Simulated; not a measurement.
# WNH₂ (sextet): wB97M-V, B2PLYP, RPA-PBE over vertical spin and charge gaps and displaced geometries, def2-SVP

Aim: run WNH₂ (sextet) with these functionals over vertical spin and charge gaps and displaced geometries, and hold them against the top wave-function level at the same points.

The runs use an electronic-structure code, Gaussian basis; def2-SVP, all electrons in the functionals, frozen cores in the correlation of double hybrids and RPA.

Plan: wB97M-V, B2PLYP, RPA-PBE, at charge 0, sextet; charge 0, quartet; charge 0, octet; charge 1, quintet; charge 1, septet; displaced geometry v1; displaced geometry v2.

30 further runs of the same task are left out: 8 for a known fault of the program, 9 that didn't finish, 13 set aside as unsound or not needed. Runs told in other sessions of the task aren't counted.

## (1) The system

The geometry is a PBE0/def2-TZVP stationary point (not a proven minimum). No spin-orbit coupling is included. Elements past krypton take def2 core potentials.

4 atoms, charge 0, spin multiplicity 6.

Atoms are counted from 1 here; the program's logs count them from 0.

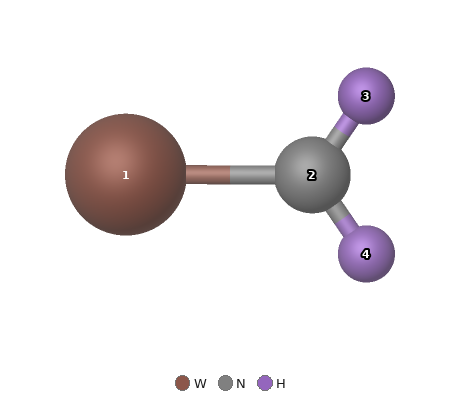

The structure; tungsten brown, nitrogen grey, hydrogen purple; atoms are numbered from 1 in the order of the file.

Geometry (Å):

```xyz
4
H2NW
W     0.00000    0.00000    0.16307
N     0.00000    0.00000   -1.79943
H     0.00000    0.83375   -2.36903
H     0.00000   -0.83375   -2.36903
```

No dispersion term is added; wB97M-V holds VV10 nonlocal correlation.

The geometry shown and the zero of energy belong to the point charge 0, sextet. The yardstick, UCCSD(T), and other wave-function levels (R restricted, U unrestricted, valence and pair active spaces) come from earlier runs.

## (2) wB97M-V, charge 0, sextet

in.yaml reads:

```yaml
crystal:
  periodic: [false, false, false]
  atoms:
    - {symbol: W, position_ang: [0.000000, 0.000000, 0.163075]}
    - {symbol: N, position_ang: [0.000000, 0.000000, -1.799428]}
    - {symbol: H, position_ang: [0.000000, 0.833754, -2.369029]}
    - {symbol: H, position_ang: [0.000000, -0.833754, -2.369029]}
basis:
  gaussian: {orbitals: def2-SVP}
magnetization: {spin_polarized: true, initial_magnetization: 5}
hamiltonian: {xc: {name: wB97M-V}}
output: {forces: true, orbitals: {seedname: orbitals}}
```

The run is started by

```bash
> dft run in.yaml --threads 1 --pin off --events-out ev --progress --plain --max-ram 2393MiB
```

Standard output, cut to the lines that bear on the results:

```text
Functional definition: wB97M-V
  name "wB97M-V"
  cite "Mardirossian & Head-Gordon, J. Chem. Phys. 144, 214110 (2016) doi:10.1063/1.4952647"
  cite "Becke, J. Chem. Phys. 107, 8554 (1997) doi:10.1063/1.475007"
  cite "Vydrov & Van Voorhis, J. Chem. Phys. 133, 244103 (2010) doi:10.1063/1.3521275"
  # Of w^i u^j: cxij and so on, Table III.
[...]
  gx(w, u) = 1 - cx + cx01*u + cx10*w
  gss(w, u) = css00 + css04*u^4 + css10*w + css20*w^2 + css43*w^4*u^3
  gos(w, u) = cos00 + cos10*w + (cos20 + cos21*u)*w^2 + (cos60 + cos61*u)*w^6
[...]
      + integral(e_c_pw_mod_opposite_spin*gos(b97_w_opposite, b97_u_opposite)) + vv10(b, c)
565 factors; integrals over basis functions are off by at most 1.1e-3 eV
146 factors; integrals over basis functions are off by at most 7.2e-4 eV
[...]
mean field -3340.34869232 eV, -122.7555502730 hartree, gradient 1.4e-5 eV, S^2 8.757507; 1 other end points of the search recorded, 0 dependent functions left out
[...]
reference -3340.34873076 eV, -122.7555516858 hartree; 14, 9 occupied and 42, 47 virtual orbitals, 565 factors
Total energy: -3340.34873076 eV, -122.7555516858 hartree
Atom 0 at     0.000000     0.000000     0.163075 Å, force    -0.000000    -0.000000     0.301166 eV/Å
Atom 1 at     0.000000     0.000000    -1.799428 Å, force     0.000000     0.000000     0.220893 eV/Å
Atom 2 at     0.000000     0.833754    -2.369029 Å, force    -0.000000     0.253420    -0.261030 eV/Å
Atom 3 at     0.000000    -0.833754    -2.369029 Å, force    -0.000000    -0.253420    -0.261030 eV/Å
Dipole moment:     0.000000     0.000000     0.029898 e Å
```

It took 9.5 s on 1 thread of AMD EPYC 7R43, shared host; peak memory 0.28 GiB.

From the report: ⟨S²⟩ of the determinant 8.758 (pure sextet: 8.75).

## (3) wB97M-V, charge 0, quartet

Changes to in.yaml since step 2:

```diff
@@ -9,4 +9,4 @@
   gaussian: {orbitals: def2-SVP}
-magnetization: {spin_polarized: true, initial_magnetization: 5}
+magnetization: {spin_polarized: true, initial_magnetization: 3}
 hamiltonian: {xc: {name: wB97M-V}}
-output: {forces: true, orbitals: {seedname: orbitals}}
+output: {orbitals: {seedname: orbitals}}
```

Same command.

Standard output, cut to the lines that bear on the results:

```text
Functional definition: wB97M-V
  name "wB97M-V"
  cite "Mardirossian & Head-Gordon, J. Chem. Phys. 144, 214110 (2016) doi:10.1063/1.4952647"
  cite "Becke, J. Chem. Phys. 107, 8554 (1997) doi:10.1063/1.475007"
  cite "Vydrov & Van Voorhis, J. Chem. Phys. 133, 244103 (2010) doi:10.1063/1.3521275"
  # Of w^i u^j: cxij and so on, Table III.
[...]
  gx(w, u) = 1 - cx + cx01*u + cx10*w
  gss(w, u) = css00 + css04*u^4 + css10*w + css20*w^2 + css43*w^4*u^3
  gos(w, u) = cos00 + cos10*w + (cos20 + cos21*u)*w^2 + (cos60 + cos61*u)*w^6
[...]
      + integral(e_c_pw_mod_opposite_spin*gos(b97_w_opposite, b97_u_opposite)) + vv10(b, c)
565 factors; integrals over basis functions are off by at most 1.1e-3 eV
146 factors; integrals over basis functions are off by at most 7.2e-4 eV
[...]
mean field -3340.59223834 eV, -122.7645004242 hartree, gradient 2.1e-5 eV, S^2 3.842562; 3 other end points of the search recorded, 0 dependent functions left out
reference -3340.59227791 eV, -122.7645018782 hartree; 13, 10 occupied and 43, 46 virtual orbitals, 565 factors
Total energy: -3340.59227791 eV, -122.7645018782 hartree
```

It took 14 s on 1 thread of AMD EPYC 7R43, shared host; peak memory 0.29 GiB.

From the report: ⟨S²⟩ of the determinant 3.843 (pure quartet: 3.75).

From charge 0, sextet: -23.5 kJ/mol.

## (4) wB97M-V, charge 0, octet

Changes to in.yaml since step 3:

```diff
@@ -9,4 +9,4 @@
   gaussian: {orbitals: def2-SVP}
-magnetization: {spin_polarized: true, initial_magnetization: 3}
+magnetization: {spin_polarized: true, initial_magnetization: 7}
 hamiltonian: {xc: {name: wB97M-V}}
-output: {orbitals: {seedname: orbitals}}
+output: {forces: true, orbitals: {seedname: orbitals}}
```

The command is unchanged.

Standard output, cut to the lines that bear on the results:

```text
Functional definition: wB97M-V
  name "wB97M-V"
  cite "Mardirossian & Head-Gordon, J. Chem. Phys. 144, 214110 (2016) doi:10.1063/1.4952647"
  cite "Becke, J. Chem. Phys. 107, 8554 (1997) doi:10.1063/1.475007"
  cite "Vydrov & Van Voorhis, J. Chem. Phys. 133, 244103 (2010) doi:10.1063/1.3521275"
  # Of w^i u^j: cxij and so on, Table III.
[...]
  gx(w, u) = 1 - cx + cx01*u + cx10*w
  gss(w, u) = css00 + css04*u^4 + css10*w + css20*w^2 + css43*w^4*u^3
  gos(w, u) = cos00 + cos10*w + (cos20 + cos21*u)*w^2 + (cos60 + cos61*u)*w^6
[...]
      + integral(e_c_pw_mod_opposite_spin*gos(b97_w_opposite, b97_u_opposite)) + vv10(b, c)
565 factors; integrals over basis functions are off by at most 1.1e-3 eV
146 factors; integrals over basis functions are off by at most 7.2e-4 eV
[...]
mean field -3335.68889487 eV, -122.5843058753 hartree, gradient 1.6e-5 eV, S^2 15.753633; 2 other end points of the search recorded, 0 dependent functions left out
[...]
reference -3335.68893987 eV, -122.5843075289 hartree; 15, 8 occupied and 41, 48 virtual orbitals, 565 factors
Total energy: -3335.68893987 eV, -122.5843075289 hartree
Atom 0 at     0.000000     0.000000     0.163075 Å, force    -0.000000    -0.000000     7.715331 eV/Å
Atom 1 at     0.000000     0.000000    -1.799428 Å, force     0.000000     0.000000    -5.752650 eV/Å
Atom 2 at     0.000000     0.833754    -2.369029 Å, force    -0.000000     0.476328    -0.981340 eV/Å
Atom 3 at     0.000000    -0.833754    -2.369029 Å, force    -0.000000    -0.476328    -0.981340 eV/Å
Dipole moment:     0.000000     0.000000    -1.761143 e Å
```

Run time: 13 s. Hardware: 1 thread of AMD EPYC 7R43, shared host; peak memory 0.28 GiB.

From the report: ⟨S²⟩ of the determinant 15.754 (pure octet: 15.75).

From charge 0, sextet: +449.6 kJ/mol.

## (5) wB97M-V, charge 1, quintet

Changes to in.yaml since step 4:

```diff
@@ -9,3 +9,4 @@
   gaussian: {orbitals: def2-SVP}
-magnetization: {spin_polarized: true, initial_magnetization: 7}
+total_charge: 1
+magnetization: {spin_polarized: true, initial_magnetization: 4}
 hamiltonian: {xc: {name: wB97M-V}}
```

Same command.

Standard output, cut to the lines that bear on the results:

```text
Functional definition: wB97M-V
  name "wB97M-V"
  cite "Mardirossian & Head-Gordon, J. Chem. Phys. 144, 214110 (2016) doi:10.1063/1.4952647"
  cite "Becke, J. Chem. Phys. 107, 8554 (1997) doi:10.1063/1.475007"
  cite "Vydrov & Van Voorhis, J. Chem. Phys. 133, 244103 (2010) doi:10.1063/1.3521275"
  # Of w^i u^j: cxij and so on, Table III.
[...]
  gx(w, u) = 1 - cx + cx01*u + cx10*w
  gss(w, u) = css00 + css04*u^4 + css10*w + css20*w^2 + css43*w^4*u^3
  gos(w, u) = cos00 + cos10*w + (cos20 + cos21*u)*w^2 + (cos60 + cos61*u)*w^6
[...]
      + integral(e_c_pw_mod_opposite_spin*gos(b97_w_opposite, b97_u_opposite)) + vv10(b, c)
565 factors; integrals over basis functions are off by at most 1.1e-3 eV
146 factors; integrals over basis functions are off by at most 7.2e-4 eV
[...]
mean field -3333.96828997 eV, -122.5210748114 hartree, gradient 4.9e-5 eV, S^2 6.081583; 2 other end points of the search recorded, 0 dependent functions left out
[...]
reference -3333.96833465 eV, -122.5210764535 hartree; 13, 9 occupied and 43, 47 virtual orbitals, 565 factors
Total energy: -3333.96833465 eV, -122.5210764535 hartree
Atom 0 at     0.000000     0.000000     0.163075 Å, force    -0.000000    -0.000000    -2.563839 eV/Å
Atom 1 at     0.000000     0.000000    -1.799428 Å, force     0.000000     0.000000     3.276362 eV/Å
Atom 2 at     0.000000     0.833754    -2.369029 Å, force     0.000000     0.580685    -0.356261 eV/Å
Atom 3 at     0.000000    -0.833754    -2.369029 Å, force    -0.000000    -0.580686    -0.356261 eV/Å
Dipole moment:     0.000000     0.000000    -0.013217 e Å
```

Wall time 11 s (1 thread of AMD EPYC 7R43, shared host); peak memory 0.28 GiB.

From the report: ⟨S²⟩ of the determinant 6.082 (pure quintet: 6.00).

From charge 0, sextet: +615.6 kJ/mol.

## (6) wB97M-V, charge 1, septet

Changes to in.yaml since step 5:

```diff
@@ -10,3 +10,3 @@
 total_charge: 1
-magnetization: {spin_polarized: true, initial_magnetization: 4}
+magnetization: {spin_polarized: true, initial_magnetization: 6}
 hamiltonian: {xc: {name: wB97M-V}}
```

Launched as before.

Standard output, cut to the lines that bear on the results:

```text
Functional definition: wB97M-V
  name "wB97M-V"
  cite "Mardirossian & Head-Gordon, J. Chem. Phys. 144, 214110 (2016) doi:10.1063/1.4952647"
  cite "Becke, J. Chem. Phys. 107, 8554 (1997) doi:10.1063/1.475007"
  cite "Vydrov & Van Voorhis, J. Chem. Phys. 133, 244103 (2010) doi:10.1063/1.3521275"
  # Of w^i u^j: cxij and so on, Table III.
[...]
  gx(w, u) = 1 - cx + cx01*u + cx10*w
  gss(w, u) = css00 + css04*u^4 + css10*w + css20*w^2 + css43*w^4*u^3
  gos(w, u) = cos00 + cos10*w + (cos20 + cos21*u)*w^2 + (cos60 + cos61*u)*w^6
[...]
      + integral(e_c_pw_mod_opposite_spin*gos(b97_w_opposite, b97_u_opposite)) + vv10(b, c)
565 factors; integrals over basis functions are off by at most 1.1e-3 eV
146 factors; integrals over basis functions are off by at most 7.2e-4 eV
[...]
mean field -3331.23979808 eV, -122.4208045840 hartree, gradient 8.1e-5 eV, S^2 12.003916; 0 other end points of the search recorded, 0 dependent functions left out
[...]
reference -3331.23984248 eV, -122.4208062155 hartree; 14, 8 occupied and 42, 48 virtual orbitals, 565 factors
Total energy: -3331.23984248 eV, -122.4208062155 hartree
Atom 0 at     0.000000     0.000000     0.163075 Å, force    -0.000000    -0.000000     5.228269 eV/Å
Atom 1 at     0.000000     0.000000    -1.799428 Å, force     0.000000     0.000000    -3.681686 eV/Å
Atom 2 at     0.000000     0.833754    -2.369029 Å, force    -0.000000     0.711274    -0.773292 eV/Å
Atom 3 at     0.000000    -0.833754    -2.369029 Å, force    -0.000000    -0.711274    -0.773292 eV/Å
Dipole moment:     0.000000     0.000000    -0.803946 e Å
```

It took 10 s on 1 thread of AMD EPYC 7R43, shared host; peak memory 0.28 GiB.

From the report: ⟨S²⟩ of the determinant 12.004 (pure septet: 12.00).

From charge 0, sextet: +878.9 kJ/mol.

## (7) wB97M-V, displaced geometry v1

in.yaml reads:

```yaml
crystal:
  periodic: [false, false, false]
  atoms:
    - {symbol: W, position_ang: [0.000101, 0.001013, 0.164249]}
    - {symbol: N, position_ang: [-0.000732, -0.015130, -1.809407]}
    - {symbol: H, position_ang: [0.047232, 0.877934, -2.421622]}
    - {symbol: H, position_ang: [-0.055545, -0.852388, -2.391819]}
basis:
  gaussian: {orbitals: def2-SVP}
magnetization: {spin_polarized: true, initial_magnetization: 5}
hamiltonian: {xc: {name: wB97M-V}}
output: {orbitals: {seedname: orbitals}}
```

Launched as before.

Standard output, cut to the lines that bear on the results:

```text
Functional definition: wB97M-V
  name "wB97M-V"
  cite "Mardirossian & Head-Gordon, J. Chem. Phys. 144, 214110 (2016) doi:10.1063/1.4952647"
  cite "Becke, J. Chem. Phys. 107, 8554 (1997) doi:10.1063/1.475007"
  cite "Vydrov & Van Voorhis, J. Chem. Phys. 133, 244103 (2010) doi:10.1063/1.3521275"
  # Of w^i u^j: cxij and so on, Table III.
[...]
  gx(w, u) = 1 - cx + cx01*u + cx10*w
  gss(w, u) = css00 + css04*u^4 + css10*w + css20*w^2 + css43*w^4*u^3
  gos(w, u) = cos00 + cos10*w + (cos20 + cos21*u)*w^2 + (cos60 + cos61*u)*w^6
[...]
      + integral(e_c_pw_mod_opposite_spin*gos(b97_w_opposite, b97_u_opposite)) + vv10(b, c)
564 factors; integrals over basis functions are off by at most 1.1e-3 eV
146 factors; integrals over basis functions are off by at most 7.2e-4 eV
[...]
mean field -3340.26735363 eV, -122.7525611312 hartree, gradient 5.1e-5 eV, S^2 8.757599; 2 other end points of the search recorded, 0 dependent functions left out
reference -3340.26739220 eV, -122.7525625488 hartree; 14, 9 occupied and 42, 47 virtual orbitals, 564 factors
Total energy: -3340.26739220 eV, -122.7525625488 hartree
```

Run time: 15 s. Hardware: 1 thread of AMD EPYC 7R43, shared host; peak memory 0.28 GiB.

From the report: ⟨S²⟩ of the determinant 8.758 (pure sextet: 8.75).

From charge 0, sextet: +7.8 kJ/mol.

## (8) wB97M-V, displaced geometry v2

in.yaml reads:

```yaml
crystal:
  periodic: [false, false, false]
  atoms:
    - {symbol: W, position_ang: [0.012026, -0.000066, 0.162136]}
    - {symbol: N, position_ang: [-0.152848, 0.008308, -1.788773]}
    - {symbol: H, position_ang: [-0.076228, 0.809638, -2.366554]}
    - {symbol: H, position_ang: [0.006881, -0.913139, -2.348340]}
basis:
  gaussian: {orbitals: def2-SVP}
magnetization: {spin_polarized: true, initial_magnetization: 5}
hamiltonian: {xc: {name: wB97M-V}}
output: {orbitals: {seedname: orbitals}}
```

The command is unchanged.

Standard output, cut to the lines that bear on the results:

```text
Functional definition: wB97M-V
  name "wB97M-V"
  cite "Mardirossian & Head-Gordon, J. Chem. Phys. 144, 214110 (2016) doi:10.1063/1.4952647"
  cite "Becke, J. Chem. Phys. 107, 8554 (1997) doi:10.1063/1.475007"
  cite "Vydrov & Van Voorhis, J. Chem. Phys. 133, 244103 (2010) doi:10.1063/1.3521275"
  # Of w^i u^j: cxij and so on, Table III.
[...]
  gx(w, u) = 1 - cx + cx01*u + cx10*w
  gss(w, u) = css00 + css04*u^4 + css10*w + css20*w^2 + css43*w^4*u^3
  gos(w, u) = cos00 + cos10*w + (cos20 + cos21*u)*w^2 + (cos60 + cos61*u)*w^6
[...]
      + integral(e_c_pw_mod_opposite_spin*gos(b97_w_opposite, b97_u_opposite)) + vv10(b, c)
564 factors; integrals over basis functions are off by at most 1.1e-3 eV
146 factors; integrals over basis functions are off by at most 7.1e-4 eV
[...]
mean field -3340.23016396 eV, -122.7511944362 hartree, gradient 4.1e-5 eV, S^2 8.757888; 2 other end points of the search recorded, 0 dependent functions left out
reference -3340.23020263 eV, -122.7511958573 hartree; 14, 9 occupied and 42, 47 virtual orbitals, 564 factors
Total energy: -3340.23020263 eV, -122.7511958573 hartree
```

Wall time 11 s (1 thread of AMD EPYC 7R43, shared host); peak memory 0.28 GiB.

From the report: ⟨S²⟩ of the determinant 8.758 (pure sextet: 8.75).

From charge 0, sextet: +11.4 kJ/mol.

## (9) B2PLYP, charge 0, sextet

in.yaml reads:

```yaml
crystal:
  periodic: [false, false, false]
  atoms:
    - {symbol: W, position_ang: [0.000000, 0.000000, 0.163075]}
    - {symbol: N, position_ang: [0.000000, 0.000000, -1.799428]}
    - {symbol: H, position_ang: [0.000000, 0.833754, -2.369029]}
    - {symbol: H, position_ang: [0.000000, -0.833754, -2.369029]}
basis:
  gaussian: {orbitals: def2-SVP}
magnetization: {spin_polarized: true, initial_magnetization: 5}
hamiltonian: {xc: {name: B2PLYP}}
correlation: {electrons: outside_noble_gas}
```

Same command.

Standard output, cut to the lines that bear on the results:

```text
Functional definition: B2PLYP
  name "B2PLYP"
  cite "Grimme, J. Chem. Phys. 124, 034108 (2006) doi:10.1063/1.2148954"
  cite "Becke, Phys. Rev. A 38, 3098 (1988) doi:10.1103/PhysRevA.38.3098"
  cite "Lee, Yang & Parr, Phys. Rev. B 37, 785 (1988) doi:10.1103/PhysRevB.37.785"
[...]
565 factors; integrals over basis functions are off by at most 1.1e-3 eV
[...]
mean field -3334.03154245 eV, -122.5233992972 hartree, gradient 5.5e-6 eV, S^2 8.757974; 3 other end points of the search recorded, 0 dependent functions left out
5 core orbitals not correlated: weight in the atoms' cores, before any rotation towards them, 0.997 or more for the frozen orbitals, at most 0.002 for the correlated occupied ones
reference -3334.03166593 eV, -122.5234038351 hartree; 9, 4 occupied and 42, 47 virtual orbitals, 565 factors
second order -8.60022140 eV of doubles, -0.00000000 eV of singles
Total energy: -3336.35372571 eV, -122.6087379579 hartree
```

Wall time 2.8 s (1 thread of AMD EPYC 7R43, shared host).

From the report: ⟨S²⟩ of the determinant 8.758 (pure sextet: 8.75).

## (10) B2PLYP, charge 0, quartet

Changes to in.yaml since step 9:

```diff
@@ -9,3 +9,3 @@
   gaussian: {orbitals: def2-SVP}
-magnetization: {spin_polarized: true, initial_magnetization: 5}
+magnetization: {spin_polarized: true, initial_magnetization: 3}
 hamiltonian: {xc: {name: B2PLYP}}
```

Same command.

Standard output, cut to the lines that bear on the results:

```text
Functional definition: B2PLYP
  name "B2PLYP"
  cite "Grimme, J. Chem. Phys. 124, 034108 (2006) doi:10.1063/1.2148954"
  cite "Becke, Phys. Rev. A 38, 3098 (1988) doi:10.1103/PhysRevA.38.3098"
  cite "Lee, Yang & Parr, Phys. Rev. B 37, 785 (1988) doi:10.1103/PhysRevB.37.785"
[...]
565 factors; integrals over basis functions are off by at most 1.1e-3 eV
[...]
mean field -3333.98207562 eV, -122.5215814249 hartree, gradient 3.1e-6 eV, S^2 3.918604; 6 other end points of the search recorded, 0 dependent functions left out
5 core orbitals not correlated: weight in the atoms' cores, before any rotation towards them, 0.997 or more for the frozen orbitals, at most 0.001 for the correlated occupied ones
reference -3333.98219579 eV, -122.5215858409 hartree; 8, 5 occupied and 43, 46 virtual orbitals, 565 factors
second order -9.61224487 eV of doubles, -0.00000000 eV of singles
Total energy: -3336.57750190 eV, -122.6169615815 hartree
```

Run time: 3.7 s. Hardware: 1 thread of AMD EPYC 7R43, shared host.

From the report: ⟨S²⟩ of the determinant 3.919 (pure quartet: 3.75).

From charge 0, sextet: -21.6 kJ/mol.

## (11) B2PLYP, charge 0, octet

Changes to in.yaml since step 10:

```diff
@@ -9,3 +9,3 @@
   gaussian: {orbitals: def2-SVP}
-magnetization: {spin_polarized: true, initial_magnetization: 3}
+magnetization: {spin_polarized: true, initial_magnetization: 7}
 hamiltonian: {xc: {name: B2PLYP}}
```

Launched as before.

Standard output, cut to the lines that bear on the results:

```text
Functional definition: B2PLYP
  name "B2PLYP"
  cite "Grimme, J. Chem. Phys. 124, 034108 (2006) doi:10.1063/1.2148954"
  cite "Becke, Phys. Rev. A 38, 3098 (1988) doi:10.1103/PhysRevA.38.3098"
  cite "Lee, Yang & Parr, Phys. Rev. B 37, 785 (1988) doi:10.1103/PhysRevB.37.785"
[...]
565 factors; integrals over basis functions are off by at most 1.1e-3 eV
[...]
mean field -3329.80288757 eV, -122.3679990966 hartree, gradient 4.3e-6 eV, S^2 15.754593; 6 other end points of the search recorded, 0 dependent functions left out
5 core orbitals not correlated: weight in the atoms' cores, before any rotation towards them, 0.994 or more for the frozen orbitals, at most 0.003 for the correlated occupied ones
reference -3329.80302544 eV, -122.3680041633 hartree; 10, 3 occupied and 41, 48 virtual orbitals, 565 factors
second order -6.91995048 eV of doubles, -0.00000000 eV of singles
Total energy: -3331.67141207 eV, -122.4366661055 hartree
```

Run time: 4.3 s. Hardware: 1 thread of AMD EPYC 7R43, shared host.

From the report: ⟨S²⟩ of the determinant 15.755 (pure octet: 15.75).

From charge 0, sextet: +451.8 kJ/mol.

## (12) B2PLYP, charge 1, quintet

Changes to in.yaml since step 11:

```diff
@@ -9,3 +9,4 @@
   gaussian: {orbitals: def2-SVP}
-magnetization: {spin_polarized: true, initial_magnetization: 7}
+total_charge: 1
+magnetization: {spin_polarized: true, initial_magnetization: 4}
 hamiltonian: {xc: {name: B2PLYP}}
```

Launched as before.

Standard output, cut to the lines that bear on the results:

```text
Functional definition: B2PLYP
  name "B2PLYP"
  cite "Grimme, J. Chem. Phys. 124, 034108 (2006) doi:10.1063/1.2148954"
  cite "Becke, Phys. Rev. A 38, 3098 (1988) doi:10.1103/PhysRevA.38.3098"
  cite "Lee, Yang & Parr, Phys. Rev. B 37, 785 (1988) doi:10.1103/PhysRevB.37.785"
[...]
565 factors; integrals over basis functions are off by at most 1.1e-3 eV
[...]
mean field -3327.85768324 eV, -122.2965141562 hartree, gradient 4.0e-6 eV, S^2 6.152120; 2 other end points of the search recorded, 0 dependent functions left out
5 core orbitals not correlated: weight in the atoms' cores, before any rotation towards them, 0.997 or more for the frozen orbitals, at most 0.001 for the correlated occupied ones
reference -3327.85780797 eV, -122.2965187398 hartree; 8, 4 occupied and 43, 47 virtual orbitals, 565 factors
second order -8.57437366 eV of doubles, -0.00000000 eV of singles
Total energy: -3330.17288886 eV, -122.3815963932 hartree
```

Run time: 2.9 s. Hardware: 1 thread of AMD EPYC 7R43, shared host.

From the report: ⟨S²⟩ of the determinant 6.152 (pure quintet: 6.00).

From charge 0, sextet: +596.4 kJ/mol.

(Continued in part 2 of 2.)
